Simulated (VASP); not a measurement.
# InAs: convergence with the smearing and plane-wave cutoff, part 2 of 3

Aim: find what the smearing and plane-wave cutoff change for InAs, and what they cost. The atoms are off their equilibrium sites, so that forces can be compared too. The series runs use LDA. The atoms of the start are displaced at random from the sites of a F-43m cell.

VASP 6.6.1; LDA; plane waves and PAW (In_d, As).

Still holding for the runs below: Spin-orbit coupling is off here; with elements this heavy it splits and shifts levels by tenths of an eV or more.

So far. Step 6 (Smearing: ISMEAR = -1, SIGMA = 0.5): Against the run before the energy at zero width moves by +35.65 meV an atom and the pressure by +0.81 GPa, after 13 cycles in 18 s. The entropy term T·S comes to 183.37 meV an atom in size.

The database entry behind the starting cell differs from later determinations by our own check (about 0.4 % short), so it need not match the best structure at ambient conditions.

## (7) Smearing: ISMEAR = 1, SIGMA = 0.01

File INCAR:

```
SYSTEM = InAs
PREC = Accurate
ENCUT = 400
EDIFF = 1E-06
NELM = 100
ISMEAR = 1
SIGMA = 0.01
LREAL = .FALSE.
ALGO = Normal
GGA = CA
NBANDS = 15
LORBIT = 11
LWAVE = .FALSE.
LCHARG = .FALSE.
KPAR = 2
ISIF = 2
```

File POSCAR:

```
InAs
1.0
    0.0000000000      3.0180000000      3.0180000000
    3.0180000000      0.0000000000      3.0180000000
    3.0180000000      3.0180000000      0.0000000000
In As
1 1
Direct
    0.0064250000     -0.0047280000     -0.0040950000
    0.2592530000      0.2470640000      0.2471870000
```

File KPOINTS:

```
Automatic mesh
0
Gamma
7 7 7
0 0 0
```

Potentials, in the order of the species: In_d and As (PBE family, release 64).

Started as:

```
$ mpirun -np 2 vasp_std
```

Log:

```text
[... set-up lines as in an earlier step ...]
 entering main loop
       N       E                     dE             d eps       ncg     rms          rms(c)
DAV:   1     0.104156820301E+03    0.10416E+03   -0.72377E+03  5203   0.107E+03
DAV:   2    -0.240977519422E+01   -0.10657E+03   -0.10245E+03  5580   0.275E+02
DAV:   3    -0.925973066848E+01   -0.68500E+01   -0.68146E+01  6630   0.747E+01
DAV:   4    -0.942729895432E+01   -0.16757E+00   -0.16753E+00  6251   0.131E+01
[...]
DAV:  11    -0.906249159987E+01   -0.16786E-05   -0.28660E-05  6441   0.111E-01    0.749E-02
DAV:  12    -0.906249039989E+01    0.12000E-05   -0.36944E-06  5818   0.236E-02    0.835E-03
DAV:  13    -0.906249037666E+01    0.23227E-07   -0.49649E-07  3749   0.422E-03
   1 F= -.90624904E+01 E0= -.90624912E+01  d E =0.245528E-05
```

The job ended after 18 s (2 MPI ranks of Intel Xeon 6975P-C (Granite Rapids), shared host; peak memory 0.41 GiB; 34 s of CPU time).

OUTCAR, selected parts (step 7):

```text
  Total        0.0047101      0.0048013      0.0050939     -0.1136496     -0.0746498     -0.1008088
  in kB        0.1372625      0.1399212      0.1484488     -3.3120035     -2.1754613     -2.9377952
  external PRESSURE =       0.1418775 kB  Pullay stress =       0.0000000 kB

 POSITION                                       TOTAL-FORCE (eV/Angst)
 -----------------------------------------------------------------------------------
      6.00937      3.02503      3.02312         0.061744      0.085815      0.097618
      1.49165      1.52844      1.52806        -0.061744     -0.085815     -0.097618
 -----------------------------------------------------------------------------------
    total drift:                                0.000953      0.000066      0.000060

  FREE ENERGIE OF THE ION-ELECTRON SYSTEM (eV)
  ---------------------------------------------------
  free  energy   TOTEN  =        -9.0624903767 eV

  energy  without entropy=       -9.0624928319  energy(sigma->0) =       -9.06249120

[... 2 parts as in an earlier step ...]

[... 1 further part left out ...]
[key lines of the parts left out:]
E-fermi :   4.2678
```

Methfessel-Paxton smearing is not meant for a cell with a gap.

Against the first of the series the energy at zero width stays within 0.01 meV an atom and the pressure within 0.01 GPa, after 13 cycles in 18 s. The entropy term T·S comes to 0.00 meV an atom in size.

## (8) Smearing: ISMEAR = 1, SIGMA = 0.05

INCAR: that of step 7 with these lines changed.

```diff
@@ -6,3 +6,3 @@
 ISMEAR = 1
-SIGMA = 0.01
+SIGMA = 0.05
 LREAL = .FALSE.
```

POSCAR is that of step 7.

KPOINTS is that of step 7.

Started as:

```
$ mpirun -np 2 vasp_std
```

Log:

```text
[... set-up lines as in an earlier step ...]
 entering main loop
       N       E                     dE             d eps       ncg     rms          rms(c)
DAV:   1     0.104156752400E+03    0.10416E+03   -0.72377E+03  5203   0.107E+03
DAV:   2    -0.240984098874E+01   -0.10657E+03   -0.10245E+03  5580   0.275E+02
DAV:   3    -0.925975897132E+01   -0.68499E+01   -0.68146E+01  6630   0.747E+01
DAV:   4    -0.942732958747E+01   -0.16757E+00   -0.16753E+00  6251   0.131E+01
[...]
DAV:  11    -0.906247206597E+01   -0.16980E-05   -0.28964E-05  6441   0.111E-01    0.755E-02
DAV:  12    -0.906247081875E+01    0.12472E-05   -0.37848E-06  5832   0.240E-02    0.829E-03
DAV:  13    -0.906247079672E+01    0.22031E-07   -0.50547E-07  3721   0.426E-03
   1 F= -.90624708E+01 E0= -.90624698E+01  d E =-.306625E-05
```

Elapsed: 18 s, on 2 MPI ranks; peak memory 0.4 GiB; 35 s of CPU time.

Parts of OUTCAR (step 8):

```text
  Total        0.0053016      0.0047129      0.0045984     -0.1132942     -0.0739139     -0.1003576
  in kB        0.1544993      0.1373452      0.1340088     -3.3016464     -2.1540159     -2.9246444
  external PRESSURE =       0.1419511 kB  Pullay stress =       0.0000000 kB

 POSITION                                       TOTAL-FORCE (eV/Angst)
 -----------------------------------------------------------------------------------
      6.00937      3.02503      3.02312         0.062881      0.086495      0.098127
      1.49165      1.52844      1.52806        -0.062881     -0.086495     -0.098127
 -----------------------------------------------------------------------------------
    total drift:                                0.000953      0.000065      0.000059

  FREE ENERGIE OF THE ION-ELECTRON SYSTEM (eV)
  ---------------------------------------------------
  free  energy   TOTEN  =        -9.0624707967 eV

  energy  without entropy=       -9.0624677305  energy(sigma->0) =       -9.06246977

[... 2 parts as in an earlier step ...]

[... 1 further part left out ...]
[key lines of the parts left out:]
E-fermi :   4.2908
```

Against the run before the energy at zero width moves by +0.01 meV an atom while the pressure stays within 0.01 GPa, after 13 cycles in 18 s. The entropy term T·S comes to 0.00 meV an atom in size.

## (9) Smearing: ISMEAR = 1, SIGMA = 0.1

INCAR: that of step 8 with these lines changed.

```diff
@@ -6,3 +6,3 @@
 ISMEAR = 1
-SIGMA = 0.05
+SIGMA = 0.1
 LREAL = .FALSE.
```

POSCAR is that of step 8.

KPOINTS is that of step 8.

Started as:

```
$ mpirun -np 2 vasp_std
```

Log:

```text
[... set-up lines as in an earlier step ...]
 entering main loop
       N       E                     dE             d eps       ncg     rms          rms(c)
DAV:   1     0.104156799710E+03    0.10416E+03   -0.72377E+03  5203   0.107E+03
DAV:   2    -0.240992312540E+01   -0.10657E+03   -0.10246E+03  5580   0.275E+02
DAV:   3    -0.925981572536E+01   -0.68499E+01   -0.68146E+01  6630   0.747E+01
DAV:   4    -0.942738526647E+01   -0.16757E+00   -0.16753E+00  6251   0.131E+01
[...]
DAV:  11    -0.906251610801E+01   -0.17156E-05   -0.29152E-05  6434   0.112E-01    0.755E-02
DAV:  12    -0.906251482741E+01    0.12806E-05   -0.38291E-06  5832   0.243E-02    0.826E-03
DAV:  13    -0.906251480566E+01    0.21759E-07   -0.51180E-07  3721   0.428E-03
   1 F= -.90625148E+01 E0= -.90624736E+01  d E =-.123732E-03
```

The job ended after 18 s (2 MPI ranks; peak memory 0.41 GiB).

Parts of OUTCAR (step 9):

```text
  Total        0.0057018      0.0046042      0.0041847     -0.1112747     -0.0722110     -0.0984636
  in kB        0.1661635      0.1341776      0.1219517     -3.2427924     -2.1043886     -2.8694495
  external PRESSURE =       0.1407643 kB  Pullay stress =       0.0000000 kB

 POSITION                                       TOTAL-FORCE (eV/Angst)
 -----------------------------------------------------------------------------------
      6.00937      3.02503      3.02312         0.065477      0.089346      0.101145
      1.49165      1.52844      1.52806        -0.065477     -0.089346     -0.101145
 -----------------------------------------------------------------------------------
    total drift:                                0.000954      0.000066      0.000059

  FREE ENERGIE OF THE ION-ELECTRON SYSTEM (eV)
  ---------------------------------------------------
  free  energy   TOTEN  =        -9.0625148057 eV

  energy  without entropy=       -9.0623910739  energy(sigma->0) =       -9.06247356

[... 2 parts as in an earlier step ...]

[... 1 further part left out ...]
[key lines of the parts left out:]
E-fermi :   4.2988
```

Against the run before the energy at zero width stays within 0.01 meV an atom and the pressure within 0.01 GPa, after 13 cycles in 18 s. The entropy term T·S comes to 0.06 meV an atom in size.

## (10) Smearing: ISMEAR = 1, SIGMA = 0.2

INCAR: that of step 9 with these lines changed.

```diff
@@ -6,3 +6,3 @@
 ISMEAR = 1
-SIGMA = 0.1
+SIGMA = 0.2
 LREAL = .FALSE.
```

POSCAR is that of step 9.

KPOINTS is that of step 9.

Started as:

```
$ mpirun -np 2 vasp_std
```

Log:

```text
[... set-up lines as in an earlier step ...]
 entering main loop
       N       E                     dE             d eps       ncg     rms          rms(c)
DAV:   1     0.104156733277E+03    0.10416E+03   -0.72377E+03  5203   0.107E+03
DAV:   2    -0.241005042129E+01   -0.10657E+03   -0.10246E+03  5580   0.275E+02
DAV:   3    -0.925964095486E+01   -0.68496E+01   -0.68148E+01  6630   0.747E+01
DAV:   4    -0.942723520687E+01   -0.16759E+00   -0.16755E+00  6251   0.131E+01
[...]
DAV:  11    -0.906228944977E+01   -0.16658E-05   -0.28881E-05  6441   0.111E-01    0.754E-02
DAV:  12    -0.906228822541E+01    0.12244E-05   -0.37539E-06  5825   0.240E-02    0.830E-03
DAV:  13    -0.906228820296E+01    0.22448E-07   -0.50272E-07  3735   0.424E-03
   1 F= -.90622882E+01 E0= -.90627299E+01  d E =0.132506E-02
```

The job ended after 18 s (2 MPI ranks; peak memory 0.41 GiB).

OUTCAR, selected parts (step 10):

```text
  Total        0.0042974      0.0031548      0.0027092     -0.1101381     -0.0714470     -0.0974499
  in kB        0.1252351      0.0919386      0.0789525     -3.2096696     -2.0821255     -2.8399080
  external PRESSURE =       0.0987087 kB  Pullay stress =       0.0000000 kB

 POSITION                                       TOTAL-FORCE (eV/Angst)
 -----------------------------------------------------------------------------------
      6.00937      3.02503      3.02312         0.066828      0.091032      0.103002
      1.49165      1.52844      1.52806        -0.066828     -0.091032     -0.103002
 -----------------------------------------------------------------------------------
    total drift:                                0.000954      0.000066      0.000060

  FREE ENERGIE OF THE ION-ELECTRON SYSTEM (eV)
  ---------------------------------------------------
  free  energy   TOTEN  =        -9.0622882030 eV

  energy  without entropy=       -9.0636132614  energy(sigma->0) =       -9.06272989

[... 2 parts as in an earlier step ...]

[... 1 further part left out ...]
[key lines of the parts left out:]
E-fermi :   4.2529
```

Against the run before the energy at zero width moves by -0.13 meV an atom while the pressure stays within 0.01 GPa, after 13 cycles in 18 s. The entropy term T·S comes to 0.66 meV an atom in size.

## (11) Smearing: ISMEAR = 1, SIGMA = 0.5

INCAR: that of step 10 with these lines changed.

```diff
@@ -6,3 +6,3 @@
 ISMEAR = 1
-SIGMA = 0.2
+SIGMA = 0.5
 LREAL = .FALSE.
```

POSCAR is that of step 10.

KPOINTS is that of step 10.

Started as:

```
$ mpirun -np 2 vasp_std
```

Log:

```text
[... set-up lines as in an earlier step ...]
 entering main loop
       N       E                     dE             d eps       ncg     rms          rms(c)
DAV:   1     0.104156232225E+03    0.10416E+03   -0.72377E+03  5203   0.107E+03
DAV:   2    -0.240819951102E+01   -0.10656E+03   -0.10249E+03  5580   0.275E+02
DAV:   3    -0.925704076872E+01   -0.68488E+01   -0.68156E+01  6630   0.747E+01
DAV:   4    -0.942456694646E+01   -0.16753E+00   -0.16748E+00  6251   0.131E+01
[...]
DAV:  11    -0.905955841067E+01   -0.16899E-05   -0.29333E-05  6441   0.112E-01    0.758E-02
DAV:  12    -0.905955711253E+01    0.12981E-05   -0.38685E-06  5818   0.245E-02    0.823E-03
DAV:  13    -0.905955709097E+01    0.21561E-07   -0.51885E-07  3749   0.431E-03
   1 F= -.90595571E+01 E0= -.90625908E+01  d E =0.910121E-02
```

It took 18 s on 2 MPI ranks; peak memory 0.41 GiB.

Parts of OUTCAR (step 11):

```text
  Total       -0.0054401     -0.0065980     -0.0070534     -0.1098884     -0.0712567     -0.0972220
  in kB       -0.1585367     -0.1922796     -0.2055516     -3.2023932     -2.0765792     -2.8332673
  external PRESSURE =      -0.1854560 kB  Pullay stress =       0.0000000 kB

 POSITION                                       TOTAL-FORCE (eV/Angst)
 -----------------------------------------------------------------------------------
      6.00937      3.02503      3.02312         0.066880      0.091106      0.103088
      1.49165      1.52844      1.52806        -0.066880     -0.091106     -0.103088
 -----------------------------------------------------------------------------------
    total drift:                                0.000955      0.000066      0.000059

  FREE ENERGIE OF THE ION-ELECTRON SYSTEM (eV)
  ---------------------------------------------------
  free  energy   TOTEN  =        -9.0595570910 eV

  energy  without entropy=       -9.0686583021  energy(sigma->0) =       -9.06259083

[... 2 parts as in an earlier step ...]

[... 1 further part left out ...]
[key lines of the parts left out:]
E-fermi :   4.3664
```

Against the run before the energy at zero width moves by +0.07 meV an atom and the pressure by -0.03 GPa, after 13 cycles in 18 s. The entropy term T·S comes to 4.55 meV an atom in size.

## (12) Smearing: ISMEAR = -5

INCAR: that of step 11 with these lines changed.

```diff
@@ -5,4 +5,4 @@
 NELM = 100
-ISMEAR = 1
-SIGMA = 0.5
+ISMEAR = -5
+SIGMA = 0.05
 LREAL = .FALSE.
```

POSCAR is that of step 11.

KPOINTS is that of step 11.

Started as:

```
$ mpirun -np 2 vasp_std
```

Log:

```text
[... set-up lines as in an earlier step ...]
 entering main loop
       N       E                     dE             d eps       ncg     rms          rms(c)
DAV:   1     0.104188383017E+03    0.10419E+03   -0.72377E+03  5203   0.107E+03
DAV:   2    -0.240868901750E+01   -0.10660E+03   -0.10291E+03  5580   0.275E+02
DAV:   3    -0.925973390973E+01   -0.68510E+01   -0.68184E+01  6630   0.747E+01
DAV:   4    -0.942730226061E+01   -0.16757E+00   -0.16753E+00  6251   0.131E+01
[...]
DAV:  11    -0.906249342764E+01   -0.16795E-05   -0.28672E-05  6441   0.111E-01    0.749E-02
DAV:  12    -0.906249222529E+01    0.12023E-05   -0.36980E-06  5818   0.236E-02    0.835E-03
DAV:  13    -0.906249220243E+01    0.22857E-07   -0.49685E-07  3749   0.422E-03
   1 F= -.90624922E+01 E0= -.90624922E+01  d E =0.000000E+00
```

It took 18 s on 2 MPI ranks; peak memory 0.41 GiB; 34 s of CPU time.

OUTCAR, selected parts (step 12):

```text
  Total        0.0045474      0.0048270      0.0052324     -0.1135741     -0.0747520     -0.1007829
  in kB        0.1325225      0.1406699      0.1524839     -3.3098043     -2.1784403     -2.9370397
  external PRESSURE =       0.1418921 kB  Pullay stress =       0.0000000 kB

 POSITION                                       TOTAL-FORCE (eV/Angst)
 -----------------------------------------------------------------------------------
      6.00937      3.02503      3.02312         0.061596      0.085852      0.097731
      1.49165      1.52844      1.52806        -0.061596     -0.085852     -0.097731
 -----------------------------------------------------------------------------------
    total drift:                                0.000953      0.000066      0.000060

  FREE ENERGIE OF THE ION-ELECTRON SYSTEM (eV)
  ---------------------------------------------------
  free  energy   TOTEN  =        -9.0624922024 eV

  energy  without entropy=       -9.0624922024  energy(sigma->0) =       -9.06249220

[... 2 parts as in an earlier step ...]

[... 1 further part left out ...]
[key lines of the parts left out:]
E-fermi :   4.2842
```

Against the first of the series the energy at zero width stays within 0.01 meV an atom and the pressure within 0.01 GPa, after 13 cycles in 18 s.

## (13) The smearing series as a table

This step: convergence of LDA results with the smearing; plane waves and PAW (VASP 6.6.1).

Derived from the runs above.

Differences are taken from the run with ISMEAR = -1, SIGMA = 0.01. Results of the series, by row:

```csv
setting,status,energy less the reference (meV/atom),pressure (GPa),largest force difference (meV/Å),gap (eV),SCF cycles,wall time (s)
"ISMEAR = -1, SIGMA = 0.01",converged,0,0.0142,0,0.0625,13,17.4
"ISMEAR = -1, SIGMA = 0.05",converged,-0.02249,0.01459,4.726,0.0647,13,17.6
"ISMEAR = -1, SIGMA = 0.1",converged,-0.06591,0.01723,5.902,0.0652,13,17.8
"ISMEAR = -1, SIGMA = 0.2",converged,1.134,0.0683,5.544,0.0651,13,17.8
"ISMEAR = -1, SIGMA = 0.5",converged,36.78,0.8776,1.148,0.0636,13,18
"ISMEAR = 1, SIGMA = 0.01",converged,-0.002655,0.01419,0.567,0.0622,13,17.6
"ISMEAR = 1, SIGMA = 0.05",converged,0.00806,0.0142,0.57,0.0626,13,17.8
"ISMEAR = 1, SIGMA = 0.1",converged,0.006165,0.01408,3.166,0.064,13,18
"ISMEAR = 1, SIGMA = 0.2",converged,-0.122,0.009871,4.828,0.0648,13,18
"ISMEAR = 1, SIGMA = 0.5",converged,-0.05247,-0.01855,4.914,0.0647,13,18.4
ISMEAR = -5,converged,-0.003155,0.01419,0.715,0.0622,13,18
```

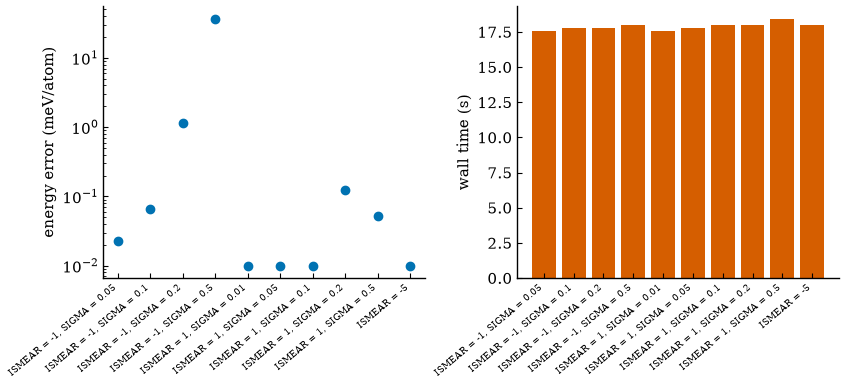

The energy error in size, against the reference run (errors under 0.01 are drawn at 0.01), and the wall time by setting.

## (14) Plane-wave cutoff: ENCUT = 140

This step: LDA; plane waves and PAW (In_d, As) (VASP 6.6.1).

The basis grows with ENCUT, and energy and stress both move with it.

INCAR: that of step 12 with these lines changed.

```diff
@@ -2,6 +2,6 @@
 PREC = Accurate
-ENCUT = 400
+ENCUT = 140
 EDIFF = 1E-06
 NELM = 100
-ISMEAR = -5
+ISMEAR = -1
 SIGMA = 0.05
```

POSCAR is that of step 12.

KPOINTS is that of step 12.

Started as:

```
$ mpirun -np 2 vasp_std
```

Log:

```text
[... set-up lines as in an earlier step ...]
 entering main loop
       N       E                     dE             d eps       ncg     rms          rms(c)
DAV:   1     0.454792236732E+02    0.45479E+02   -0.46709E+03  6197   0.387E+02
DAV:   2    -0.230688321380E+01   -0.47786E+02   -0.47188E+02  6581   0.137E+02
DAV:   3    -0.300662279600E+01   -0.69974E+00   -0.69939E+00  5601   0.181E+01
DAV:   4    -0.300873570284E+01   -0.21129E-02   -0.21129E-02  7008   0.102E+00
DAV:   5    -0.300874932729E+01   -0.13624E-04   -0.13625E-04  5650   0.787E-02    0.972E+00
DAV:   6    -0.157256184821E+01    0.14362E+01   -0.25568E+00  6161   0.230E+01    0.393E+00
DAV:   7    -0.140923274422E+01    0.16333E+00   -0.55584E-01  6098   0.758E+00    0.130E+00
DAV:   8    -0.139775965407E+01    0.11473E-01   -0.38613E-02  5300   0.128E+00    0.332E-01
DAV:   9    -0.139766225618E+01    0.97398E-04   -0.15258E-03  6161   0.202E-01    0.147E-01
DAV:  10    -0.139762400287E+01    0.38253E-04   -0.40137E-04  5846   0.991E-02    0.347E-02
DAV:  11    -0.139762500561E+01   -0.10027E-05   -0.30407E-05  6350   0.409E-02    0.104E-02
DAV:  12    -0.139762565139E+01   -0.64579E-06   -0.21509E-06  5685   0.724E-03
   1 F= -.13976257E+01 E0= -.13973266E+01  d E =-.598033E-03
```

Wall time 3.4 s (2 MPI ranks); peak memory 0.22 GiB.

OUTCAR, selected parts (step 14):

```text
   ENCUT  =  140.0 eV  10.29 Ry    3.21 a.u.   4.12  4.12  4.12*2*pi/ulx,y,z

   NELECT =      18.0000    total number of electrons

 E-fermi :   4.3137

 k-point     1 :       0.0000    0.0000    0.0000
  band No.  band energies     occupation
    ...
      6      -7.7011      2.00000
      7       3.7570      1.99997
      8       4.2421      1.61417
      9       4.2537      1.53666
     10       4.3194      0.94328
     11       7.9930      0.00000
     12       8.0430      0.00000
     13       8.0523      0.00000
     14      11.4150      0.00000
     15      13.9829      0.00000

  Total      -71.7609155    -71.7609759    -71.7612923     -0.1165797     -0.0745512     -0.1029343
  in kB    -2091.2735800  -2091.2753417  -2091.2845628     -3.3973925     -2.1725880     -2.9997354
  external PRESSURE =   -2091.2778281 kB  Pullay stress =       0.0000000 kB

 POSITION                                       TOTAL-FORCE (eV/Angst)
 -----------------------------------------------------------------------------------
      6.00937      3.02503      3.02312         0.059409      0.085898      0.097069
      1.49165      1.52844      1.52806        -0.059409     -0.085898     -0.097069
 -----------------------------------------------------------------------------------
    total drift:                               -0.005297      0.000279      0.000214

  FREE ENERGIE OF THE ION-ELECTRON SYSTEM (eV)
  ---------------------------------------------------
  free  energy   TOTEN  =        -1.3976256514 eV

  energy  without entropy=       -1.3970276183  energy(sigma->0) =       -1.39732663

[... 5 parts as in an earlier step ...]

[... 11 further parts left out ...]
```

Numbers from this step:

- SCF cycles: 12
- free energy (TOTEN): -1.398 eV
- energy at zero smearing: -1.397 eV
- Fermi energy: 4.314 eV
- pressure: -209.1 GPa
- gap on the k-mesh: 0.06570 eV
- least direct gap on the k-mesh: 0.06570 eV

The series starts at -0.6987 eV an atom and -209.13 GPa, after 12 cycles in 3.4 s.

(Part 2 of 3 ends here.)

[Lines on the potential files, build, host, timing and source positions are cut from VASP's logs without a mark.]

[Logs are printed without paths, hosts, clocks, repeated set-up lines and the standing remarks that a program may print on its own settings, such as how far it seeks lower states.]

[Hosts, paths, dates, database ids (printed as entryN), source tags and the programs' standing remarks are cut or masked in the printed files.]

[A measured line is paired with the nearest computed mode of its activity, which favours agreement.]

[In band tables of VASP the shares of atoms and orbitals are scaled to a sum of 1 inside the atoms' spheres.]
